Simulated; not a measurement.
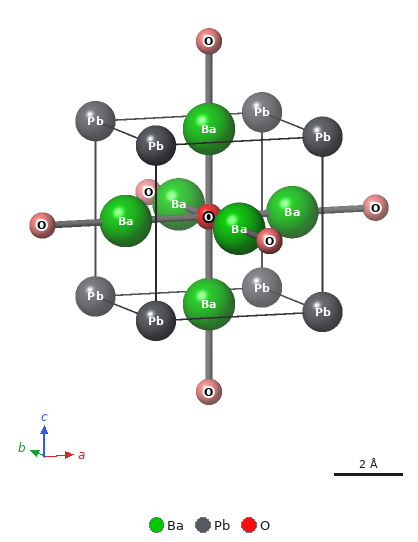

Fig. 1: The input geometry (ball-and-stick view of the cell of the calculation, seen slightly off an axis; neighbours outside the cell are drawn fainter). An atom can appear more than once, as a periodic image.

# Single-point calculation, with input and output: Ba$_{3}$PbO

The run: single-point calculation of Ba$_{3}$PbO (Pm-3m, 5 atoms in the cell). Method and program: DFT r2SCAN, scalar-relativistic, plane waves, PAW, no spin polarisation.

The structure derives from an entry of the Crystallography Open Database. It belongs to a series of runs on one base structure; here: volume × 0.88.

Input file:
```yaml
crystal:
  lattice:
    - [5.2606917664, 0.0, 0.0]
    - [0.0, 5.2606917664, 0.0]
    - [0.0, 0.0, 5.2606917664]
  atoms:
    - { symbol: Ba, position: [0.0, 0.5, 0.5] }
    - { symbol: Ba, position: [0.5, 0.0, 0.5] }
    - { symbol: Ba, position: [0.5, 0.5, 0.0] }
    - { symbol: Pb, position: [0.0, 0.0, 0.0] }
    - { symbol: O, position: [0.5, 0.5, 0.5] }
basis:
  ecutwfc: 500
kpoints:
  mp_grid: { grid: [8, 8, 8] }
hamiltonian:
  xc: r2scan
scf:
  occupations: { method: gaussian, width: 0.1 }
output:
  forces: true
  stress: true
  eigenvalues: true
```

Run as:
```bash
dft run input.yaml --threads 1 --pin off --max-ram 2560MiB --backend cpu --events-out ev --progress --plain --runs-dir out
```

What the program printed:
```
Engine: dft, aarch64-unknown-linux-gnu
Pseudopotentials: kind: paw
Pseudopotential: Ba, paw, valence charge 10, recommended cutoff 500 eV (meta_gga), Ba.paw
Pseudopotential: Pb, paw, valence charge 14, recommended cutoff 500 eV (meta_gga), Pb.paw
Pseudopotential: O, paw, valence charge 6, recommended cutoff 500 eV (meta_gga), O.paw
Functional definition: r2SCAN
  parameter k0 = 0.174
  parameter k1 = 0.065
  parameter a1 = 4.9479
  exchange = r2scan_x(k0 = k0, k1 = k1, a1 = a1)
  correlation = r2scan_c
Crystal: 5 atoms, lattice volume = 145.589 Å³
Basis set: ecut = 500 eV, 3743 PW (Γ), exchange–correlation on 160×160×160 points (64 copies of the dense FFT grid, shifted against one another)
Bands: 30, of which v1, the nominal top of the filled ones, is band 25 counted from 1 (24 counted from 0)
Symmetry: 48 space group operations
Space group: Pm-3m (ITA 221), of the structure as read, at distance tolerance 5.3e-5 Å
k-points: 35 of 512
Non-local potential: Ba, projectors of the file, l = 0: 3, l = 1: 2, l = 2: 2, l = 3: 2
Non-local potential: Pb, projectors of the file, l = 0: 2, l = 1: 2, l = 2: 2, l = 3: 2
Non-local potential: O, projectors of the file, l = 0: 2, l = 1: 2, l = 2: 1
PAW form: soft (Blöchl's): semilocal exchange-correlation on the pseudo side does not see the compensation charge
PAW frozen core: Ba, regenerated for the run's functional (the file was generated under x = pbe(κ = 0.804, μ = 0.2195149727645171), c = pbe(β = 0.06672455060314922))
PAW frozen core: Pb, regenerated for the run's functional (the file was generated under x = pbe(κ = 0.804, μ = 0.2195149727645171), c = pbe(β = 0.06672455060314922))
PAW frozen core: O, regenerated for the run's functional (the file was generated under x = pbe(κ = 0.804, μ = 0.2195149727645171), c = pbe(β = 0.06672455060314922))
PAW one-centre angular grid: Ba, 302 points (default); XC on 160 Gauss nodes
PAW one-centre angular grid: Pb, 590 points (default); XC on 160 Gauss nodes
PAW one-centre angular grid: O, 302 points (default); XC on 160 Gauss nodes
Initial density: superposition of atomic densities (neutral atoms: chi_scale 0, normalization atom), corrected by the library's trained network
Initial wavefunctions: pseudopotential atomic-orbital guess
Functional: x = r2scan, c = r2scan; τ floored in thin density (d = 2e-4 eV/Å³)
SCF iter   1: F=—  HF=-30387.658027 eV  |F-HF|=—  |Δ(HF+E_count)|=         —  Δρ=8.88e-3  dr2=2.47e-1  dr2_τ=8.87e-2  ethr=1.77e-3  ⟨swp⟩=9.0  Hψ=6006  notcnv=0
preconditioner: auto → Resta (q_TF=auto, 2.283 Å⁻¹)  ε∞=3.3  [insulator: Δε(μ)=0.165 eV  Ē_g=13.369 eV  σ=0.100 eV  W_gap=0.71  n_scr=26 (ndim 8)  ℏωp=20.4 eV  f_vac=0.000  D(μ)=0.18/eV (n_scr^D=0)  ε∞_Penn≈3.3]
SCF iter   2: F=—  HF=-30387.891887 eV  |F-HF|=—  |Δ(HF+E_count)|=   2.34e-1  Δρ=4.05e-3  dr2=4.52e-2  dr2_τ=3.36e-3  ethr=4.93e-4  ⟨swp⟩=2.9  Hψ=2306  notcnv=0  defer=30
SCF iter   3: F=—  HF=-30387.884073 eV  |F-HF|=—  |Δ(HF+E_count)|=   7.81e-3  Δρ=1.62e-3  dr2=5.03e-3  dr2_τ=8.68e-4  ethr=9.03e-5  ⟨swp⟩=3.0  Hψ=2134  notcnv=0  defer=30
SCF iter   4: F=—  HF=-30387.883850 eV  |F-HF|=—  |Δ(HF+E_count)|=   2.23e-4  Δρ=7.24e-4  dr2=6.28e-4  dr2_τ=8.08e-5  ethr=1.01e-5  ⟨swp⟩=2.0  Hψ=1787  notcnv=0  defer=30
SCF iter   5: F=—  HF=-30387.883969 eV  |F-HF|=—  |Δ(HF+E_count)|=   1.19e-4  Δρ=2.10e-4  dr2=7.84e-5  dr2_τ=3.24e-6  ethr=1.26e-6  ⟨swp⟩=2.0  Hψ=1687  notcnv=0  defer=30
SCF iter   6: F=—  HF=-30387.884000 eV  |F-HF|=—  |Δ(HF+E_count)|=   3.10e-5  Δρ=2.72e-5  dr2=1.06e-6  dr2_τ=1.05e-7  ethr=1.57e-7  ⟨swp⟩=2.3  Hψ=1907  notcnv=0  defer=28
SCF iter   7: F=-30387.884000 eV  HF=-30387.884000 eV  |F-HF|=2.57e-8  |Δ(HF+E_count)|=   3.87e-7  Δρ=7.00e-6  dr2=9.74e-8  dr2_τ=2.40e-9  ethr=2.00e-10  ⟨swp⟩=10.9  Hψ=5540  notcnv=0
SCF 1 converged in 7 iterations: F = -30387.884000 eV  dr2 = 9.74e-8
  greatest PAW one-centre occupation: 0.972 electrons in one spin orbital (limit 2), on the Pb atom at site 3 (counted from 0), in its partial waves of l = 2
SCF converged after 7 iterations
Free energy (F): -30387.884000 eV
Harris-Foulkes:  -30387.884000 eV  (|F-HF|=2.57e-8)
Internal energy: -30387.882750 eV  (E = F + TS)
E sigma→0 (E₀):  -30387.883375 eV
Entropy (-TS):   -0.001250 eV (-0.250 meV/atom)
Fermi energy:    10.971104 eV
--- Per-component energies (eV) ---
  E_band       = -128.749379
  E_kinetic    = 984.945801
  E_local      = -2242.820148  (includes V_loc(G=0)·N_el)
  E_nonlocal   = 566.010085
  E_hartree    = 859.690098
  E_xc         = -757.196639
  E_vxc        = -699.896367  (∫ρ·V_xc dr)
  E_paw        = -26354.141458  (= ΣΔE_a)
  E_vpaw       = -495.613366  (= ΣTr[D̂ρ^β])
  E_aug_tail   = 0.001058  (compensation charges beyond the density's cutoff)
  E_vtau       = 39.235643  (kinetic-family band-sum trace: ∫τ·v_τ [+ j·A + Jᵃ·Aᵃ] dr)
  E_ewald      = -3445.516357
  E_core_change = 1.144809  (= ΣΔE_core)
  E_smearing   = -0.001250  (= −TS)
  E_closure    = -0.000000  (closes the sum)
  Σ components = -30387.884000   (vs F -30387.884000, Δ=0.00e0)
--- Forces (eV/Å), atoms counted from 1 ---
  atom   1  Ba     0.00000000     0.00000000     0.00000000
  atom   2  Ba    -0.00000000     0.00000000     0.00000000
  atom   3  Ba    -0.00000000     0.00000000     0.00000000
  atom   4  Pb    -0.00000000     0.00000000    -0.00000000
  atom   5  O      0.00000000    -0.00000000     0.00000000
  max |Σ_I F_I| component: 1.70e-29 eV/Å
--- Stress (GPa, compression-positive) ---
        6.554560      -0.000000       0.000000
        0.000000       6.554560       0.000000
        0.000000       0.000000       6.554560
  P = ⅓ Tr σ = 6.5546 GPa (65.546 kbar)
--- Band table (eV; the first three rows and the last of 35) ---
  k-point 0: bands = ["-18.4606", "-18.0358", "-18.0358", "-8.4478", "-5.3523", "-5.3523", "-5.3523", "-5.3382", "-5.3382", "-4.0217", "-4.0217", "-4.0217", "-2.9388", "-2.9388", "-2.9388", "-2.5330", "-2.5330", "-2.5330", "2.5630", "7.8518", "7.8518", "7.8518", "10.8653", "10.8653", "11.0869", "11.0869", "11.0869", "11.4784", "11.4784", "11.4784"]
  k-point 1: bands = ["-18.4464", "-18.0493", "-18.0355", "-8.4948", "-5.3572", "-5.3572", "-5.3523", "-5.3413", "-5.3372", "-3.9892", "-3.9892", "-3.9202", "-2.9501", "-2.9501", "-2.9431", "-2.5563", "-2.5563", "-2.5469", "2.6466", "7.6004", "7.8363", "7.8363", "10.3152", "10.8463", "10.8463", "11.0252", "11.1330", "11.6607", "11.7931", "11.7931"]
  k-point 2: bands = ["-18.4070", "-18.0870", "-18.0348", "-8.6018", "-5.3687", "-5.3687", "-5.3522", "-5.3488", "-5.3347", "-3.9014", "-3.9014", "-3.6877", "-2.9946", "-2.9946", "-2.9535", "-2.6050", "-2.6050", "-2.5642", "2.8544", "7.0368", "7.8030", "7.8030", "9.4569", "10.5094", "10.5094", "11.2585", "11.4769", "12.1008", "12.4236", "12.4236"]
  k-point 34: bands = ["-18.1626", "-18.1626", "-18.1626", "-9.3361", "-5.3499", "-5.3499", "-5.3499", "-5.3289", "-5.3289", "-3.7874", "-3.7874", "-3.7874", "-2.5828", "-2.4648", "-2.4648", "-2.4578", "-2.4578", "-2.4578", "2.7410", "5.9436", "5.9436", "5.9436", "10.8610", "10.8610", "10.8610", "12.2891", "12.2891", "12.2891", "13.4585", "13.4585"]
```

Key numbers:

- outcome: converged
- space group (tolerance 0.01 Å): Pm-3m (221)
- electrons treated: 50
- free energy: −30387.8840 eV
- Fermi energy: 10.971 eV
- gap on the k-point mesh: none (metallic)
- pressure: 6.55 GPa
- largest force (length of the vector): under 0.001 eV/Å
- hardware: 1 thread of Arm Neoverse V1, 24 GiB of memory available, shared host
- wall time: 29 s
- peak memory: 0.73 GiB

Notes:

Spin–orbit coupling is left out, which matters for Pb. The cell is under a pressure of 6.6 GPa at this level, so it is not at its equilibrium volume.
